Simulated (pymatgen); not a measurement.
# Replacing Pr by Er in PrBi: what the powder lines tell

PrBi in the cubic space group Fm3̄m, a = 6.448 Å. Kinematic patterns for neutrons of 1.594 Å, with 50 % of the Pr atoms replaced at random by Er. Each pattern is scaled to its strongest line.

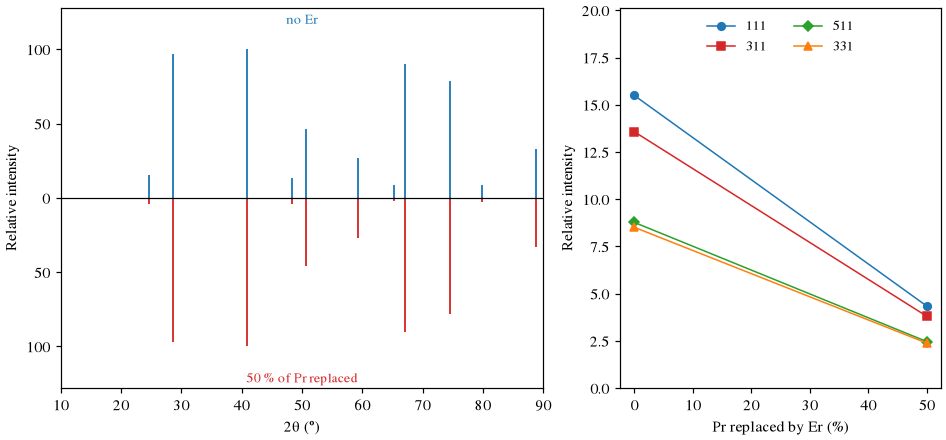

(111) at 24.72° changes most, from 15 % of the strongest line to 4 %. The cell was kept fixed, so the lines stay where they are; in a real solid solution the lattice constants would change too and shift them.

Values given without a source come from calculations.

Run time: 1.5 s on 1 thread of Arm Neoverse V1, shared host (pymatgen, neutron powder pattern, PrBi).
